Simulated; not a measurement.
# TiAgSBr3: what a guessed cell relaxes into, part 2 of 3

Where does this trial cell of TiAgSBr3 go when cell and atoms are let free?

DFT PBE+D3(BJ), scalar-relativistic, plane waves, PAW. The steps go on from the part before.

**3. Coarse relaxation**

input.yaml reads:

```yaml
crystal:
  lattice:
    - [3.33013516, 0.0, 0.0]
    - [-1.66506758, 2.88398165, 0.0]
    - [0.0, 0.0, 12.43363852]
  atoms:
    - { symbol: Ti, position: [0.0, 0.0, 0.13631029], spin: 1.0 }
    - { symbol: Ag, position: [0.66666667, 0.33333333, 0.62432476] }
    - { symbol: S, position: [0.33333333, 0.66666667, 0.25588795] }
    - { symbol: Br, position: [0.33333333, 0.66666667, 0.0] }
    - { symbol: Br, position: [0.33333333, 0.66666667, 0.50199451] }
    - { symbol: Br, position: [0.33333333, 0.66666667, 0.74665501] }
basis:
  ecutwfc: 420
kpoints:
  mp_grid: { grid: [6, 6, 2] }
hamiltonian:
  xc: pbe
  dispersion: d3bj
scf:
  occupations: { method: gaussian, width: 0.1 }
  lower_state_search: "off"
output:
  forces: true
  stress: true
  eigenvalues: true
  populations: true
magnetization:
  spin_polarized: true
relax:
  adjacent_minimum: "off"
  f_tol: 0.04
  max_steps: 70
  cell: { stress_tol: 0.4 }
```

Run with:

```bash
> dft run input.yaml --threads 1 --pin off --max-ram 2560MiB --backend cpu --events-out ev --progress --plain --runs-dir out
```

Standard output:

```text
Warning: RAYON_NUM_THREADS=1 ignored (pool sized by the plan → 1); use --threads N
Engine: dft, x86_64-unknown-linux-gnu
Pseudopotentials: kind: paw
Pseudopotential: Ti, paw, valence charge 12, recommended cutoff 420 eV (normal), Ti.paw
Pseudopotential: Ag, paw, valence charge 19, recommended cutoff 420 eV (normal), Ag.paw
Pseudopotential: S, paw, valence charge 6, recommended cutoff 420 eV (normal), S.paw
Pseudopotential: Br, paw, valence charge 7, recommended cutoff 420 eV (normal), Br.paw
Functional definition: PBE
  parameter kappa = 0.804
  parameter beta = 0.06672455060314922
  exchange = pbe_x(kappa = kappa, mu = beta*pi^2/3)
  correlation = pbe_c(beta = beta)
Crystal: 6 atoms, lattice volume = 119.413 Å³
Basis set: ecut = 420 eV, 2357 PW (Γ), exchange–correlation on 48×48×180 points (8 copies of the dense FFT grid, shifted against one another)
Bands: 36, of which v1, the nominal top of the filled ones, is band 29 counted from 1 (28 counted from 0)
Symmetry: 6 space group operations
Space group: P3m1 (ITA 156), of the structure as read, at distance tolerance 4.9e-5 Å
Magnetic group: BNS 156.49 (UNI 1279), of the structure as read, at distance tolerance 4.9e-5 Å
k-points: 14 of 72 (time reversal used)
Non-local potential: Ti, projectors of the file, l = 0: 3, l = 1: 2, l = 2: 3, l = 3: 1
Non-local potential: Ag, projectors of the file, l = 0: 3, l = 1: 2, l = 2: 2, l = 3: 1
Non-local potential: S, projectors of the file, l = 0: 2, l = 1: 2, l = 2: 2
Non-local potential: Br, projectors of the file, l = 0: 2, l = 1: 2, l = 2: 2
PAW form: soft (Blöchl's): semilocal exchange-correlation on the pseudo side does not see the compensation charge
PAW one-centre angular grid: Ti, 590 points (default); XC on 64 Gauss nodes
PAW one-centre angular grid: Ag, 590 points (default); XC on 64 Gauss nodes
PAW one-centre angular grid: S, 110 points (default); XC on 64 Gauss nodes
PAW one-centre angular grid: Br, 110 points (default); XC on 64 Gauss nodes
Initial density: superposition of atomic densities (chi_scale 0.1, normalization cell, long waves 71 % of neutral atoms (reshape's long-wave potential 1.71 eV rms, cloud 2.80 Å wide))
Starting moments: Σ|m| = 1 μB on 1 of 6 sites
Initial wavefunctions: pseudopotential atomic-orbital guess
Functional: x = pbe(κ = 0.804, μ = 0.2195149727645171), c = pbe(β = 0.06672455060314922)
SCF iter   1: F=—  HF=-19365.997607 eV  |F-HF|=—  |Δ(HF+E_count)|=         —  Δρ=1.71e-1 (↑1.48e-1 ↓1.71e-1)  dr2=7.28e2  dr2_m=1.73e-1  M=0.494 μB ∫|m|=0.620 μB  β_m=0.30  ethr=3.10e-3  ⟨swp⟩=8.6  Hψ=4978  notcnv=0
preconditioner: auto → Kerker (q_TF=auto, 2.419 Å⁻¹)  [metal: Δε(μ)=0.043 eV  Ē_g=7.896 eV  σ=0.100 eV  W_gap=0.23  n_scr=38 (ndim 8)  ℏωp=22.0 eV  f_vac=0.021  D(μ)=3.52/eV (n_scr^D=26)]
spin=Collinear: Kerker preconditioning applied to the charge; magnetization (m = ρ↑ − ρ↓) channel mixes plain (no charge-response kernel on spin).
SCF iter   2: F=—  HF=-19352.313041 eV  |F-HF|=—  |Δ(HF+E_count)|=    1.37e1  Δρ=8.45e-2 (↑8.45e-2 ↓5.17e-2)  dr2=3.87e1  dr2_m=4.00e-1  M=0.077 μB ∫|m|=0.148 μB  β_m=0.30  ethr=3.10e-3  ⟨swp⟩=4.3  Hψ=2657  notcnv=0  defer=48
SCF iter   3: F=—  HF=-19348.257466 eV  |F-HF|=—  |Δ(HF+E_count)|=    4.06e0  Δρ=4.20e-2 (↑4.20e-2 ↓2.36e-2)  dr2=1.66e1  dr2_m=1.79e-1  M=0.093 μB ∫|m|=0.183 μB  β_m=0.30  ethr=3.10e-3  ⟨swp⟩=3.5  Hψ=2227  notcnv=0  defer=52
SCF iter   4: F=—  HF=-19346.700983 eV  |F-HF|=—  |Δ(HF+E_count)|=    1.56e0  Δρ=2.37e-2 (↑1.46e-2 ↓2.37e-2)  dr2=2.44e1  dr2_m=8.22e-2  M=0.067 μB ∫|m|=0.185 μB  β_m=0.30  ethr=3.10e-3  ⟨swp⟩=3.6  Hψ=2171  notcnv=0  defer=53
SCF iter   5: F=—  HF=-19345.592329 eV  |F-HF|=—  |Δ(HF+E_count)|=    1.11e0  Δρ=1.05e-2 (↑9.40e-3 ↓1.05e-2)  dr2=1.08e0  dr2_m=1.23e-2  M=0.256 μB ∫|m|=0.341 μB  β_m=0.30  ethr=3.10e-3  ⟨swp⟩=2.4  Hψ=1577  notcnv=0  defer=53
SCF iter   6: F=—  HF=-19345.482996 eV  |F-HF|=—  |Δ(HF+E_count)|=   1.09e-1  Δρ=1.47e-2 (↑9.94e-3 ↓1.47e-2)  dr2=1.74e0  dr2_m=1.03e-2  M=0.181 μB ∫|m|=0.284 μB  β_m=0.30  ethr=1.87e-3  ⟨swp⟩=2.4  Hψ=1624  notcnv=0  defer=51
SCF iter   7: F=—  HF=-19345.638965 eV  |F-HF|=—  |Δ(HF+E_count)|=   1.56e-1  Δρ=2.40e-2 (↑2.40e-2 ↓1.71e-2)  dr2=1.16e1  dr2_m=1.84e-2  M=0.118 μB ∫|m|=0.195 μB  β_m=0.30  ethr=1.87e-3  ⟨swp⟩=3.0  Hψ=2086  notcnv=0  defer=51
Mixer restart at iter 7: flushing history
spin-set hold released at iteration 7 (site moments contracting): the magnetisation degrees of freedom join the quasi-Newton model from the next iteration; the mixer history was flushed
SCF iter   8: F=—  HF=-19345.493221 eV  |F-HF|=—  |Δ(HF+E_count)|=   1.46e-1  Δρ=1.76e-2 (↑1.30e-2 ↓1.76e-2)  dr2=6.54e0  dr2_m=8.58e-3  M=0.110 μB ∫|m|=0.167 μB  β_m=0.24  ethr=1.87e-3  ⟨swp⟩=2.4  Hψ=1802  notcnv=0  defer=52
SCF iter   9: F=—  HF=-19345.353944 eV  |F-HF|=—  |Δ(HF+E_count)|=   1.39e-1  Δρ=3.31e-3 (↑3.31e-3 ↓2.53e-3)  dr2=2.70e-1  dr2_m=1.63e-3  M=0.199 μB ∫|m|=0.297 μB  β_m=0.44  ethr=1.87e-3  ⟨swp⟩=2.0  Hψ=1231  notcnv=0  defer=52
SCF iter  10: F=—  HF=-19345.351216 eV  |F-HF|=—  |Δ(HF+E_count)|=   2.73e-3  Δρ=2.26e-3 (↑1.47e-3 ↓2.26e-3)  dr2=1.45e-1  dr2_m=1.19e-3  M=0.264 μB ∫|m|=0.449 μB  β_m=0.53  ethr=4.65e-4  ⟨swp⟩=2.1  Hψ=1209  notcnv=0  defer=50
SCF iter  11: F=—  HF=-19345.351528 eV  |F-HF|=—  |Δ(HF+E_count)|=   3.12e-4  Δρ=2.15e-3 (↑1.04e-3 ↓2.15e-3)  dr2=1.00e-1  dr2_m=1.43e-3  M=0.283 μB ∫|m|=0.540 μB  β_m=0.31  ethr=2.50e-4  ⟨swp⟩=1.0  Hψ=969  notcnv=0  defer=50
SCF iter  12: F=—  HF=-19345.351359 eV  |F-HF|=—  |Δ(HF+E_count)|=   1.69e-4  Δρ=1.66e-3 (↑7.35e-4 ↓1.66e-3)  dr2=4.17e-2  dr2_m=1.16e-3  M=0.288 μB ∫|m|=0.655 μB  β_m=0.54  ethr=1.73e-4  ⟨swp⟩=1.0  Hψ=999  notcnv=0  defer=50
SCF iter  13: F=—  HF=-19345.350011 eV  |F-HF|=—  |Δ(HF+E_count)|=   1.35e-3  Δρ=6.75e-4 (↑6.75e-4 ↓6.30e-4)  dr2=1.55e-3  dr2_m=3.18e-4  M=0.242 μB ∫|m|=0.802 μB  β_m=0.77  ethr=7.19e-5  ⟨swp⟩=2.0  Hψ=1318  notcnv=0  defer=50
SCF iter  14: F=—  HF=-19345.350871 eV  |F-HF|=—  |Δ(HF+E_count)|=   8.59e-4  Δρ=7.27e-4 (↑7.27e-4 ↓5.50e-4)  dr2=4.31e-3  dr2_m=3.04e-4  M=0.152 μB ∫|m|=0.877 μB  β_m=0.77  ethr=2.68e-6  ⟨swp⟩=2.0  Hψ=1656  notcnv=0  defer=50
SCF iter  15: F=—  HF=-19345.351628 eV  |F-HF|=—  |Δ(HF+E_count)|=   7.57e-4  Δρ=5.70e-4 (↑3.72e-4 ↓5.70e-4)  dr2=2.62e-4  dr2_m=2.16e-4  M=0.057 μB ∫|m|=0.975 μB  β_m=0.88  ethr=2.68e-6  ⟨swp⟩=2.0  Hψ=1451  notcnv=0  defer=50
SCF iter  16: F=—  HF=-19345.351995 eV  |F-HF|=—  |Δ(HF+E_count)|=   3.68e-4  Δρ=3.32e-4 (↑3.32e-4 ↓3.06e-4)  dr2=2.09e-4  dr2_m=9.76e-5  M=-0.003 μB ∫|m|=1.032 μB  β_m=0.94  ethr=4.52e-7  ⟨swp⟩=2.0  Hψ=1728  notcnv=0  defer=50
SCF iter  17: F=—  HF=-19345.352192 eV  |F-HF|=—  |Δ(HF+E_count)|=   1.96e-4  Δρ=1.55e-4 (↑1.55e-4 ↓1.38e-4)  dr2=4.52e-4  dr2_m=6.52e-6  M=-0.106 μB ∫|m|=1.113 μB  β_m=0.95  ethr=3.60e-7  ⟨swp⟩=2.1  Hψ=1752  notcnv=0  defer=50
SCF iter  18: F=—  HF=-19345.352220 eV  |F-HF|=—  |Δ(HF+E_count)|=   2.79e-5  Δρ=7.20e-5 (↑7.20e-5 ↓5.14e-5)  dr2=5.36e-5  dr2_m=9.61e-7  M=-0.090 μB ∫|m|=1.105 μB  β_m=0.97  ethr=3.60e-7  ⟨swp⟩=2.3  Hψ=1328  notcnv=0  defer=50
SCF iter  19: F=—  HF=-19345.352241 eV  |F-HF|=—  |Δ(HF+E_count)|=   2.11e-5  Δρ=3.79e-5 (↑3.79e-5 ↓2.39e-5)  dr2=1.60e-5  dr2_m=4.02e-7  M=-0.084 μB ∫|m|=1.104 μB  β_m=0.99  ethr=9.24e-8  ⟨swp⟩=2.2  Hψ=1388  notcnv=0  defer=50
SCF iter  20: F=—  HF=-19345.352244 eV  |F-HF|=—  |Δ(HF+E_count)|=   2.77e-6  Δρ=5.31e-5 (↑3.11e-5 ↓5.31e-5)  dr2=4.06e-5  dr2_m=2.44e-7  M=-0.084 μB ∫|m|=1.108 μB  β_m=0.74  ethr=2.75e-8  ⟨swp⟩=2.6  Hψ=1606  notcnv=0  defer=50  recentre
SCF iter  21: F=—  HF=-19345.352242 eV  |F-HF|=—  |Δ(HF+E_count)|=   1.40e-6  Δρ=1.80e-5 (↑1.80e-5 ↓1.46e-5)  dr2=2.37e-6  dr2_m=1.91e-7  M=-0.083 μB ∫|m|=1.105 μB  β_m=0.77  ethr=2.75e-8  ⟨swp⟩=1.5  Hψ=975  notcnv=0  defer=50
SCF iter  22: F=—  HF=-19345.352242 eV  |F-HF|=—  |Δ(HF+E_count)|=   2.23e-7  Δρ=1.12e-5 (↑1.12e-5 ↓1.10e-5)  dr2=3.57e-7  dr2_m=1.25e-7  M=-0.083 μB ∫|m|=1.106 μB  β_m=0.87  ethr=4.08e-9  ⟨swp⟩=2.0  Hψ=1343  notcnv=0  defer=50
SCF iter  23: F=—  HF=-19345.352243 eV  |F-HF|=—  |Δ(HF+E_count)|=   2.21e-7  Δρ=5.51e-6 (↑2.62e-6 ↓5.51e-6)  dr2=3.43e-7  dr2_m=1.32e-8  M=-0.084 μB ∫|m|=1.108 μB  β_m=0.93  ethr=6.15e-10  ⟨swp⟩=2.0  Hψ=1520  notcnv=0  defer=50
SCF iter  24: F=—  HF=-19345.352243 eV  |F-HF|=—  |Δ(HF+E_count)|=   1.20e-8  Δρ=2.81e-6 (↑1.09e-6 ↓2.81e-6)  dr2=1.07e-7  dr2_m=1.82e-9  M=-0.084 μB ∫|m|=1.109 μB  β_m=0.95  ethr=5.92e-10  ⟨swp⟩=1.0  Hψ=957  notcnv=0  defer=50
SCF iter  25: F=-19345.352243 eV  HF=-19345.352243 eV  |F-HF|=1.04e-8  |Δ(HF+E_count)|=  6.08e-10  Δρ=1.01e-6 (↑1.01e-6 ↓5.77e-7)  dr2=1.20e-8  dr2_m=1.38e-10  M=-0.085 μB ∫|m|=1.109 μB  ethr=1.72e-10  ⟨swp⟩=12.5  Hψ=4176  notcnv=0
SCF 1 converged in 25 iterations: F = -19345.352243 eV  dr2 = 1.20e-8
relax step   1: F+E_penalty+E_count = -19345.35224258 eV  Δ(F+E_penalty+E_count) = +0.000e0 eV  max|allowed force component| = 4.396e0 eV/Å  Δτ_max = 0.0000 Å  P = +19.468 GPa  Ω = 119.413 Å³  (25 SCF iters, dr2 threshold 1.00e-7 eV, accepted)
[... from here on, the SCF cycles and remarks between the steps are left out ...]
relax step   2: F+E_penalty+E_count = -19347.18988976 eV  Δ(F+E_penalty+E_count) = -1.838e0 eV  max|allowed force component| = 8.953e-1 eV/Å  Δτ_max = 0.1915 Å  P = +4.934 GPa  Ω = 131.901 Å³  energy of the carried Pulay correction = -2.190e-3 eV  (20 SCF iters, dr2 threshold 6.00e-7 eV, accepted)
relax step   3: F+E_penalty+E_count = -19347.42886982 eV  Δ(F+E_penalty+E_count) = -2.390e-1 eV  max|allowed force component| = 4.778e-1 eV/Å  Δτ_max = 0.1252 Å  P = +1.878 GPa  Ω = 140.630 Å³  energy of the carried Pulay correction = -3.597e-3 eV  (18 SCF iters, dr2 threshold 6.00e-7 eV, accepted)
relax step   4: F+E_penalty+E_count = -19347.45177191 eV  Δ(F+E_penalty+E_count) = -2.290e-2 eV  max|allowed force component| = 5.355e-1 eV/Å  Δτ_max = 0.1741 Å  P = +0.069 GPa  Ω = 145.585 Å³  energy of the carried Pulay correction = -4.354e-3 eV  (19 SCF iters, dr2 threshold 6.00e-7 eV, accepted)
relax step   5: F+E_penalty+E_count = -19347.49540065 eV  Δ(F+E_penalty+E_count) = -4.363e-2 eV  max|allowed force component| = 2.908e-1 eV/Å  Δτ_max = 0.1414 Å  P = -0.315 GPa  Ω = 143.988 Å³  energy of the carried Pulay correction = -4.113e-3 eV  (17 SCF iters, dr2 threshold 6.00e-7 eV, accepted)
relax step   6: F+E_penalty+E_count = -19347.50246082 eV  Δ(F+E_penalty+E_count) = -7.060e-3 eV  max|allowed force component| = 2.316e-2 eV/Å  Δτ_max = 0.0269 Å  P = -0.007 GPa  Ω = 144.058 Å³  energy of the carried Pulay correction = -4.124e-3 eV  (11 SCF iters, dr2 threshold 6.00e-7 eV, accepted)
relax step   7: F+E_penalty+E_count = -19347.51155098 eV  Δ(F+E_penalty+E_count) = -9.090e-3 eV  max|allowed force component| = 2.292e-2 eV/Å  Δτ_max = 0.0000 Å  P = +0.114 GPa  Ω = 144.058 Å³  stress off target by 2.16e-1 GPa  SCF on the basis re-selected at this cell (its energy is not comparable with the rows above)  (9 SCF iters)
basis re-selected at this cell: Δ(F+E_penalty+E_count) = -9.090e-3 eV, ΔP = +0.120 GPa vs the last step (what re-selecting the basis moved, of the pressure what is left beyond the Pulay correction that the steps carried, after the strain that the cell walked since its last selection, with what the two solves' SCF thresholds leave and, on support functions, any second-order correction that the steps lacked; it is no measure of the basis error at this ecutwfc). The dense FFT grid was sized anew with the basis: this SCF ran on 24×24×96 points, the steps before it on 24×24×90, so part of this shift can come from that change (see relax.cell in the input reference). This SCF's stress stands 2.16e-1 GPa from its target on what of the cell is left free (relax.cell.stress_tol is 4.00e-1 GPa) and its largest allowed force component is 2.29e-2 eV/Å (relax.f_tol is 4.00e-2 eV/Å): within both
SCF converged after 9 iterations
Magnetization: 0.8426 μB (29.4213 up, 28.5787 down)
Absolute magnetization: 0.9147 μB (∫|ρ↑−ρ↓|, with the PAW one-centre terms)
Spin contamination: 0.0612 ħ² per cell (⟨S²⟩ above its minimum at these occupations)
Per-site moments (μB) at R_I (Å): [(0.5001238752773931, 0.9927200269552032), (0.01814828510780933, 1.1506753484892271), (0.006148903735100273, 0.9927200269552032), (-0.010657630936667054, 1.1054241754539371), (0.032176098532801144, 1.1506753484892271), (0.01881348586201627, 1.152460138670704)]
Free energy (F): -19347.511551 eV
Harris-Foulkes:  -19347.511551 eV  (|F-HF|=1.02e-10)
Internal energy: -19347.489444 eV  (E = F + TS)
E sigma→0 (E₀):  -19347.500497 eV
Entropy (-TS):   -0.022107 eV (-3.685 meV/atom)
Fermi energy:    6.656493 eV
--- Per-component energies (eV) ---
  E_band       = -652.204184
  E_kinetic    = 1305.778772
  E_local      = -7106.241768  (includes V_loc(G=0)·N_el)
  E_nonlocal   = 330.494973
  E_hartree    = 3097.270219
  E_xc         = -1170.315629
  E_vxc        = -751.752791  (∫ρ·V_xc dr)
  E_paw        = -12292.173639  (= ΣΔE_a)
  E_vpaw       = -625.023881  (= ΣTr[D̂ρ^β])
  E_aug_tail   = 0.000451  (compensation charges beyond the density's cutoff)
  E_ewald      = -3510.317120
  E_disp       = -1.985703  (pairwise vdW)
  E_smearing   = -0.022107  (= −TS)
  E_closure    = 0.000000  (closes the sum)
  Σ components = -19347.511551   (vs F -19347.511551, Δ=0.00e0)
--- Forces (eV/Å), atoms counted from 1 ---
  atom   1  Ti     0.00000000     0.00000000     0.00241540
  atom   2  Ag     0.00000000     0.00000000    -0.01370091
  atom   3  S      0.00000000     0.00000000     0.01077055
  atom   4  Br    -0.00000000     0.00000000    -0.01544378
  atom   5  Br     0.00000000     0.00000000    -0.00694981
  atom   6  Br     0.00000000     0.00000000     0.02291960
  max |Σ_I F_I| component: 1.11e-5 eV/Å
--- Stress (GPa, compression-positive) ---
        0.062546      -0.000000       0.000000
       -0.000000       0.062546      -0.000000
       -0.000000      -0.000000       0.215930
  P = ⅓ Tr σ = 0.1137 GPa (1.137 kbar)
--- Band table (eV; the first three rows and the last of 28) ---
  k-point 0 ↑: bands = ["-83.7448", "-51.3115", "-47.2615", "-47.2496", "-47.2496", "-27.5647", "-27.5342", "-27.5342", "-10.0752", "-8.2184", "-8.0195", "-6.6372", "0.6710", "1.9355", "3.2536", "3.4293", "3.4293", "3.6878", "3.6878", "3.7260", "3.7260", "3.7539", "4.4215", "4.4215", "4.6367", "6.8260", "6.8260", "6.8831", "6.8831", "7.2100", "7.4559", "7.4559", "8.9301", "8.9301", "9.6115", "10.6607"]
[... 3 lines left out ...]
--- Relaxed structure (6 steps of the walk, 6 accepted, 1 SCFs on fresh bases) ---
  F+E_penalty+E_count = -19347.51155098 eV   max|allowed force component| = 2.292e-2 eV/Å   (the final SCF, on the basis selected at the relaxed cell)
  cell:  # Å, volume = 144.0575 Å³
    - [3.448091740034815, 4.365270295953781e-18, -1.9801164988845127e-17]
    - [-1.7240458700174075, 2.986135041449438, 9.900582494422568e-18]
    - [-7.393109161397311e-17, 3.0473648496563525e-32, 13.990963350703003]
  atoms:
    - { symbol: Ti, position: [-1.952017223845782e-17, 1.8503717008154234e-17, 0.14366664880238905] }
    - { symbol: Ag, position: [0.6666666666666666, 0.3333333333333334, 0.6217675593397287] }
    - { symbol: S, position: [0.3333333333333333, 0.6666666666666666, 0.24031838484445087] }
    - { symbol: Br, position: [0.3333333333333333, 0.6666666666666666, 0.015443683482097055] }
    - { symbol: Br, position: [0.3333333333333333, 0.6666666666666666, 0.48210285019558236] }
    - { symbol: Br, position: [0.3333333333333333, 0.6666666666666666, 0.761873393335752] }
--- Löwdin populations: 6 sites ---
  site symbol       q [e]    m [muB]
     0     Ti     11.3485     0.7537
     1     Ag     18.4188     0.0155
     2      S      6.2553    -0.0029
     3     Br      7.1157    -0.0219
     4     Br      7.2518     0.0397
     5     Br      7.2909     0.0230
  spilling = 0.005500 (of n_electrons = 58.000000)
```

Wall time 4.1 min (1 thread of Intel Xeon at 2.50GHz (Skylake/Cascade Lake), shared host); peak memory 0.49 GiB.

Step by step:

| step | energy from step 1 (eV/cell) | largest force component (eV/Å) | pressure (GPa) | volume (Å³) |
| --- | --- | --- | --- | --- |
| 1 | 0.0000 | 4.3957 | 19.47 | 119.41 |
| 2 | -1.8376 | 0.8953 | 4.93 | 131.90 |
| 3 | -2.0766 | 0.4778 | 1.88 | 140.63 |
| 4 | -2.0995 | 0.5355 | 0.07 | 145.59 |
| 5 | -2.1432 | 0.2908 | -0.31 | 143.99 |
| 6 | -2.1502 | 0.0232 | -0.01 | 144.06 |
| 7 | -2.1593 | 0.0229 | 0.11 | 144.06 |

Step 1 is the start. Step 7 repeats the geometry before it on a plane-wave basis chosen anew for that cell, so its energy need not be comparable with the rows above.

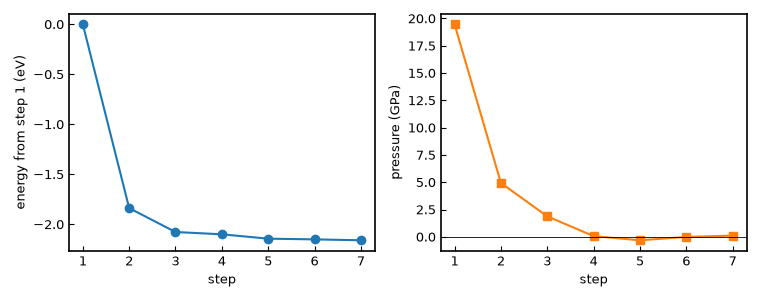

Energy and pressure along the relaxation.

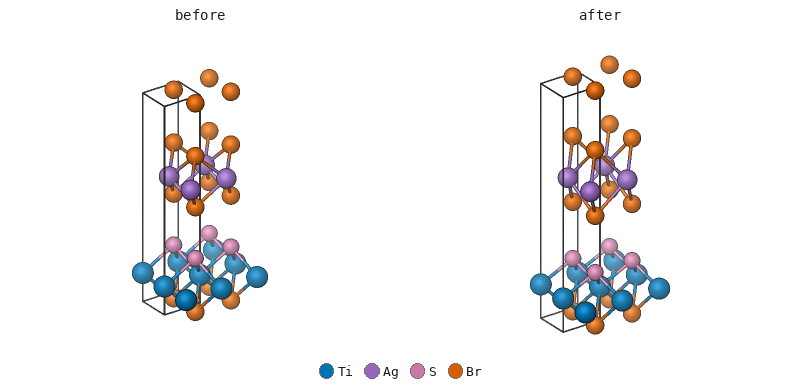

The structure before (left) and after (right) the relaxation, drawn at the same scale.

|  | before | after | change |
| --- | --- | --- | --- |
| a (Å) | 3.330 | 3.448 | +3.5 % |
| b (Å) | 3.330 | 3.448 | +3.5 % |
| c (Å) | 12.434 | 13.991 | +12.5 % |
| volume (Å³/atom) | 19.90 | 24.01 | +20.6 % |
| shortest distance (Å) | 2.430 | 2.407 | -1.0 % |
| space group (0.01 Å) | P3m1 | P3m1 | same |

Forces and stress were held to the start's 6 operations: a distortion of lower symmetry was not tested.

Site by site:

| atom | moment in the atom's sphere (μB) | Löwdin electrons |
| --- | --- | --- |
| Ti1 | 0.50 | 11.35 |
| Ag2 | 0.02 | 18.42 |
| S3 | 0.01 | 6.26 |
| Br4 | -0.01 | 7.12 |
| Br5 | 0.03 | 7.25 |
| Br6 | 0.02 | 7.29 |

The Löwdin counts miss 0.32 of the 58 electrons, which the atomic orbitals do not span, so they are no charges.

(Continued in part 3 of 3.)
